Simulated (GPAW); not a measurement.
# X-ray absorption near the Br K edge of AgBr

AgBr (space group Fm3̄m, No. 225), a = 5.740 Å. The absorbing Br atom has six Ag at 2.87 Å as nearest neighbours. GPAW gave the spectrum, with PBE and dipole transitions into the empty bands. One of the 8 atoms of the repeated cell carries a full core hole. The lines are broadened by a Gaussian of 2.52 eV full width that widens to 3.5 eV at 25 eV.

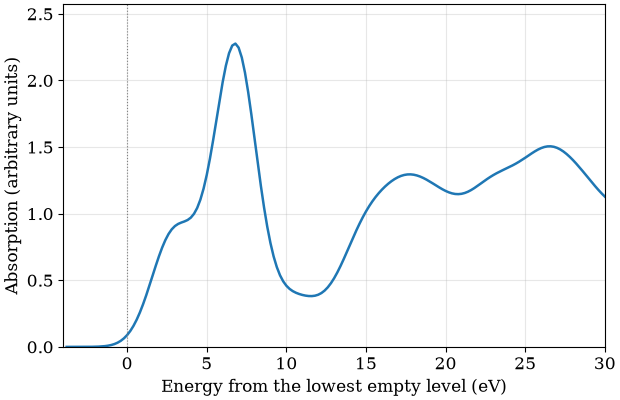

Since the electron starts in a 1s level, only empty states of p character at the Br atom show. The curve peaks 6.8 eV above the lowest empty level, with others at 17.7 eV and 26.5 eV. Half of the greatest height is reached at 4.7 eV. With holes 5.7 Å apart the shape may not be converged with the size of the cell.

Unless a measurement is named, the values are calculated.

Wall times of the underlying runs (GPAW, PBE, AgBr, cutoff 430 eV), all on 2 MPI ranks of Arm Neoverse V1, shared host:

| run | atoms | k-mesh | spectrum's k-mesh | empty bands | core hole | wall time |
| --- | --- | --- | --- | --- | --- | --- |
| SCF | 2 | 8×8×8 | – | – | – | 6.8 s |
| core-level spectrum | 8 | 3×3×3 | 4×4×4 | 115 | FCH | 98 s |
